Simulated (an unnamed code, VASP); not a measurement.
## GaNi: VASP beside the unnamed code

Wanted: the spread between two codes on one cell, functional and k mesh.

Method: plane waves, with VASP 6.6.1 beside it; relaxation of cell and atoms at r2SCAN, in the unnamed code.

The database entry behind the starting cell differs from later determinations by our own check (about 0.2 % long), so it need not match the best structure at ambient conditions.

## Step 1: The structure

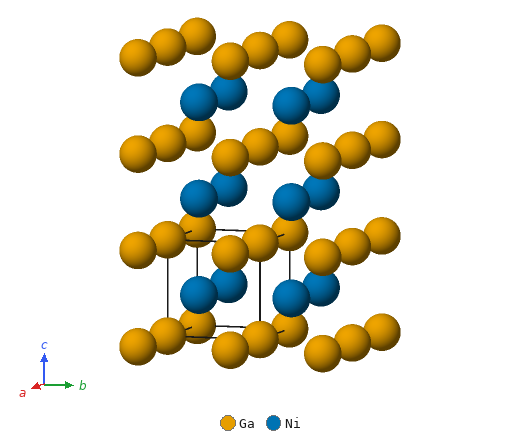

Start, viewed slightly off an axis; gallium orange, nickel blue. 2×2×3 cells are drawn. Some periodic images of atoms are drawn too.

As a file:

```xyz
2
Lattice="2.8860 0.0000 0.0000 0.0000 2.8860 0.0000 0.0000 0.0000 2.8860" Properties=species:S:1:pos:R:3 pbc="T T T"
Ga    0.0000    0.0000    0.0000
Ni    1.4430    1.4430    1.4430
```

## Step 2: VASP: relaxation of cell and atoms, r2SCAN

The relaxed volume is the usual yardstick between codes: its relative difference is about their pressure difference at one cell divided by the bulk modulus.

Lines of VASP's logs that name or quote its potential files are left out.

The input, INCAR:

```
SYSTEM = GaNi
PREC = Accurate
ENCUT = 520
EDIFF = 1E-06
NELM = 100
ISMEAR = -1
SIGMA = 0.05
LREAL = .FALSE.
ALGO = Normal
METAGGA = R2SCAN
LASPH = .TRUE.
NBANDS = 19
ISPIN = 2
MAGMOM = 0 1
LMAXMIX = 4
LORBIT = 11
LWAVE = .FALSE.
LCHARG = .FALSE.
KPAR = 2
IBRION = 2
NSW = 60
ISIF = 3
EDIFFG = -0.01
```

The input, POSCAR:

```
GaNi
1.0
    2.8860000000      0.0000000000      0.0000000000
    0.0000000000      2.8860000000      0.0000000000
    0.0000000000      0.0000000000      2.8860000000
Ga Ni
1 1
Direct
    0.0000000000      0.0000000000      0.0000000000
    0.5000000000      0.5000000000      0.5000000000
```

The input, KPOINTS:

```
Automatic mesh
0
Gamma
7 7 7
0 0 0
```

PAW data sets: Ga_d and Ni (PBE family, release 64).

Run with:

```bash
$ mpirun -np 2 vasp_std
```

Numbers of over 12 decimals in the logs are rounded to 6 here.

Output:

```text
[banner, memory and clock lines left out]
running    2 mpi-ranks, on    1 nodes
 distrk:  each k-point on    1 cores,    2 groups
 distr:  one band on    1 cores,    1 groups

 POSCAR found type information on POSCAR GaNi
 POSCAR found :  2 types and       2 ions
|                                                                             |
|               ----> ADVICE to this user running VASP <----                  |
|                                                                             |
|     You enforced a specific xc type in the INCAR file but a different       |
|     [... a line on the potential file left out ...]
|     I HOPE YOU KNOW WHAT YOU ARE DOING!                                     |
|                                                                             |

 LDA part: xc-table for (None), standard interpolation
 POSCAR, INCAR and KPOINTS ok, starting setup
 FFT: planning ... GRIDC
 FFT: planning ... GRID_SOFT
 FFT: planning ... GRID
 WAVECAR not read
 entering main loop
       N       E                     dE             d eps       ncg     rms          rms(c)
DAV:   1     0.861210110798E+02    0.86121E+02   -0.11719E+04  1712   0.229E+03
DAV:   2    -0.206652239279E+02   -0.10679E+03   -0.10242E+03  1545   0.324E+02
DAV:   3    -0.272471247898E+02   -0.65819E+01   -0.65165E+01  1698   0.786E+01
DAV:   4    -0.273326839171E+02   -0.85559E-01   -0.85497E-01  1768   0.896E+00
DAV:   5    -0.273351194719E+02   -0.24356E-02   -0.24353E-02  1857   0.140E+00    0.101E+01
DAV:   6    -0.262269314000E+02    0.11082E+01   -0.22739E+01  1649   0.649E+01    0.135E+01
DAV:   7    -0.241390343656E+02    0.20879E+01   -0.58570E+00  1675   0.396E+01    0.230E+00
DAV:   8    -0.241635875671E+02   -0.24553E-01   -0.42786E-01  2068   0.769E+00    0.128E+00
DAV:   9    -0.241531433951E+02    0.10444E-01   -0.34657E-02  1881   0.222E+00    0.615E-01
DAV:  10    -0.241523601253E+02    0.78327E-03   -0.51560E-03  1966   0.859E-01    0.257E-01
DAV:  11    -0.241531321289E+02   -0.77200E-03   -0.36152E-03  1957   0.640E-01    0.658E-02
DAV:  12    -0.241531768182E+02   -0.44689E-04   -0.27272E-04  1822   0.179E-01    0.353E-02
DAV:  13    -0.241531764195E+02    0.39863E-06   -0.12089E-05  1896   0.374E-02    0.179E-02
DAV:  14    -0.241531698479E+02    0.65716E-05   -0.80595E-06  1846   0.374E-02    0.600E-03
DAV:  15    -0.241531683335E+02    0.15145E-05   -0.10756E-06   947   0.112E-02    0.880E-04
DAV:  16    -0.241531678262E+02    0.50728E-06   -0.15883E-07   856   0.383E-03
   1 F= -.24153168E+02 E0= -.24149756E+02  d E =-.241532E+02  mag=     0.0000
 curvature:   0.00 expect dE= 0.000E+00 dE for cont linesearch  0.000E+00
 trial: gam= 0.00000 g(F)=  0.000E+00 g(S)=  0.240E-02 ort = 0.000E+00 (trialstep = 0.100E+01)
 search vector abs. value=  0.240E-02
 bond charge predicted
       N       E                     dE             d eps       ncg     rms          rms(c)
DAV:   1    -0.242143665417E+02   -0.61198E-01   -0.59701E-01  1583   0.131E+01    0.198E+00
DAV:   2    -0.242134626881E+02    0.90385E-03   -0.60926E-01  1718   0.109E+01    0.183E+00
DAV:   3    -0.241577320949E+02    0.55731E-01   -0.22130E-01  1687   0.712E+00    0.481E-01
DAV:   4    -0.241538808690E+02    0.38512E-02   -0.56683E-03  2096   0.113E+00    0.101E-01
DAV:   5    -0.241534742961E+02    0.40657E-03   -0.60579E-04  2204   0.383E-01    0.248E-02
DAV:   6    -0.241534606369E+02    0.13659E-04   -0.28528E-05  2109   0.749E-02    0.996E-03
DAV:   7    -0.241534520085E+02    0.86284E-05   -0.11714E-06  1415   0.125E-02    0.126E-03
DAV:   8    -0.241534504151E+02    0.15934E-05   -0.14294E-07   886   0.336E-03    0.509E-04
DAV:   9    -0.241534501159E+02    0.29920E-06   -0.27187E-08   838   0.185E-03
   2 F= -.24153450E+02 E0= -.24150053E+02  d E =-.282290E-03  mag=    -0.0000
 trial-energy change:   -0.000282  1 .order   -0.000159   -0.002395    0.002077
 step:   0.5759(harm=  0.5356)  dis= 0.00000  next Energy=   -24.153881 (dE=-0.713E-03)
 bond charge predicted
       N       E                     dE             d eps       ncg     rms          rms(c)
DAV:   1    -0.241648816481E+02   -0.11431E-01   -0.10764E-01  1568   0.569E+00    0.832E-01
DAV:   2    -0.241645217730E+02    0.35988E-03   -0.10713E-01  1718   0.456E+00    0.773E-01
DAV:   3    -0.241546783064E+02    0.98435E-02   -0.41556E-02  1688   0.296E+00    0.213E-01
DAV:   4    -0.241539348227E+02    0.74348E-03   -0.11170E-03  2088   0.510E-01    0.391E-02
DAV:   5    -0.241538751193E+02    0.59703E-04   -0.91216E-05  2074   0.141E-01    0.849E-03
DAV:   6    -0.241538783005E+02   -0.31812E-05   -0.34552E-06  1918   0.235E-02    0.400E-03
DAV:   7    -0.241538833476E+02   -0.50471E-05   -0.25041E-07   817   0.796E-03    0.171E-04
DAV:   8    -0.241538834251E+02   -0.77481E-07   -0.40683E-08   787   0.188E-03
   3 F= -.24153883E+02 E0= -.24150480E+02  d E =-.715599E-03  mag=     0.0000
 curvature:  -0.27 expect dE=-0.486E-05 dE for cont linesearch -0.486E-05
 trial: gam= 0.00000 g(F)=  0.467E-65 g(S)=  0.183E-04 ort =-0.209E-03 (trialstep = 0.915E+00)
 search vector abs. value=  0.183E-04
 reached required accuracy - stopping structural energy minimisation
```

Hardware: 2 MPI ranks of Intel Xeon 6975P-C (Granite Rapids), shared host.

OUTCAR, selected parts (step 2):

```text
ion  position               nearest neighbor table
   1  0.000  0.000  0.000-   2 2.50   2 2.50   2 2.50   2 2.50   2 2.50   2 2.50   2 2.50   2 2.50

  LATTYP: Found a simple cubic cell.
 ALAT       =     2.8860000000

 Subroutine GETGRP returns: Found 48 space group operations
 (whereof 48 operations were pure point group operations)

The static configuration has the point symmetry O_h .

 Found     20 irreducible k-points:

   k-points           NKPTS =     20   k-points in BZ     NKDIM =     20   number of bands    NBANDS=     19

   dimension x,y,z NGX =    24 NGY =   24 NGZ =   24
   dimension x,y,z NGXF=    48 NGYF=   48 NGZF=   48

   ENCUT  =  520.0 eV  38.22 Ry    6.18 a.u.   5.37  5.37  5.37*2*pi/ulx,y,z

   NELECT =      23.0000    total number of electrons

 k-points in reciprocal lattice and weights: Automatic mesh
   0.00000000  0.00000000  0.00000000       0.003
   0.14285714  0.00000000  0.00000000       0.017
   0.28571429  0.00000000  0.00000000       0.017
   0.42857143  0.00000000  0.00000000       0.017
   0.14285714  0.14285714  0.00000000       0.035
   0.28571429  0.14285714  0.00000000       0.070
   0.42857143  0.14285714  0.00000000       0.070
   0.28571429  0.28571429  0.00000000       0.035
   0.42857143  0.28571429  0.00000000       0.070
[...]
0.42857143  0.42857143  0.28571429       0.070
   0.42857143  0.42857143  0.42857143       0.023

 average (electrostatic) potential at core
       1 -65.8869       2 -87.1918

 E-fermi :   9.6200

 spin component 1
 k-point     1 :       0.0000    0.0000    0.0000
  band No.  band energies     occupation
    ...
      7       6.3816      1.00000
      8       6.3816      1.00000
      9       7.9685      1.00000
     10       7.9685      1.00000
     11       7.9685      1.00000
     12      14.7056      0.00000
     13      14.7056      0.00000
     14      14.7056      0.00000
     15      20.3002      0.00000
     16      20.3002      0.00000
    ...

 k-point     2 :       0.1429    0.0000    0.0000
  band No.  band energies     occupation
    ...
      7       6.2899      1.00000
      8       6.4198      1.00000
      9       7.7708      1.00000
     10       7.7708      1.00000
     11       7.9693      1.00000
     12      12.1853      0.00000
     13      15.3503      0.00000
     14      15.3503      0.00000
     15      20.4312      0.00000
     16      21.4090      0.00000
    ...

 k-point     3 :       0.2857    0.0000    0.0000
  band No.  band energies     occupation
    ...
      8       6.5078      1.00000
      9       7.3900      1.00000
     10       7.3900      1.00000
     11       7.9709      1.00000
     12       9.4976      0.92033
     13      17.0655      0.00000
     14      17.0655      0.00000
     15      20.8189      0.00000
     16      22.1192      0.00000
     17      26.7161      0.00000
    ...

 k-point     4 :       0.4286    0.0000    0.0000
  band No.  band energies     occupation
    ...
      8       6.5808      1.00000
      9       7.1288      1.00000
     10       7.1288      1.00000
     11       7.9723      1.00000
     12       8.8076      1.00000
     13      19.4384      0.00000
     14      19.4384      0.00000
     15      21.3204      0.00000
     16      23.1618      0.00000
     17      23.1618      0.00000
    ...

 k-point     5 :       0.1429    0.1429    0.0000
  band No.  band energies     occupation
    ...
      7       6.3329      1.00000
      8       6.3833      1.00000
      9       7.5379      1.00000
     10       7.7068      1.00000
     11       7.8843      1.00000
     12      12.4354      0.00000
     13      13.0043      0.00000
     14      15.9381      0.00000
     15      21.0172      0.00000
     16      23.8926      0.00000
    ...

 k-point     6 :       0.2857    0.1429    0.0000
  band No.  band energies     occupation
    ...
      7       5.5225      1.00000
      8       6.5081      1.00000
      9       7.2158      1.00000
     10       7.4276      1.00000
     11       7.8692      1.00000
     12       9.7733      0.04449
     13      14.1608      0.00000
     14      17.5329      0.00000
     15      21.4343      0.00000
     16      22.8064      0.00000
    ...

  Total        0.0158921      0.0158921      0.0158921     -0.0000000      0.0000000     -0.0000000
  in kB        1.0673364      1.0673364      1.0673364     -0.0000000      0.0000000     -0.0000000
  external PRESSURE =       1.0673364 kB  Pullay stress =       0.0000000 kB

  energy-cutoff  :      520.00
  volume of cell :       23.86
      direct lattice vectors                 reciprocal lattice vectors
     2.878705759 -0.000000000 -0.000000000     0.347378330  0.000000000 -0.000000000
    -0.000000000  2.878705759 -0.000000000     0.000000000  0.347378330  0.000000000
     0.000000000 -0.000000000  2.878705759     0.000000000  0.000000000  0.347378330

 POSITION                                       TOTAL-FORCE (eV/Angst)
 -----------------------------------------------------------------------------------
      0.00000      0.00000      0.00000         0.000000      0.000000      0.000000
      1.43935      1.43935      1.43935        -0.000000     -0.000000      0.000000
 -----------------------------------------------------------------------------------
    total drift:                                0.000000      0.000000     -0.000000

  FREE ENERGIE OF THE ION-ELECTRON SYSTEM (eV)
  ---------------------------------------------------
  free  energy   TOTEN  =       -24.1538834251 eV

  energy  without entropy=      -24.1470769441  energy(sigma->0) =      -24.15048018

 reached required accuracy - stopping structural energy minimisation

 total charge
# of ion       s       p       d       tot
------------------------------------------
    1        0.813   0.874  10.045  11.732
    2        0.444   0.499   8.523   9.466
--------------------------------------------------
tot          1.257   1.373  18.568  21.198

 magnetization (x)
# of ion       s       p       d       tot
------------------------------------------
    1       -0.000  -0.000  -0.000  -0.000
    2        0.000   0.000   0.000   0.000
--------------------------------------------------
tot          0.000   0.000   0.000   0.000

[... 1 further part left out ...]
```

CONTCAR:

```
GaNi
   1.00000000000000
     2.8787057590796064   -0.0000000000000000   -0.0000000000000000
    -0.0000000000000000    2.8787057590796064   -0.0000000000000000
     0.0000000000000000   -0.0000000000000000    2.8787057590796064
  Ga              Ni
     1     1
Direct
     0.0000000000000000    0.0000000000000000    0.0000000000000000
     0.5000000000000000    0.5000000000000000    0.5000000000000000
```

[end of part 1 of 2]

[Lines on the potential files, build, host, timing and source positions are cut from VASP's logs without a mark.]

[Logs are printed without paths, hosts, clocks, repeated set-up lines and the standing remarks that a program may print on its own settings, such as how far it seeks lower states.]

[Hosts, paths, dates, database ids (printed as entryN), source tags and the programs' standing remarks are cut or masked in the printed files.]
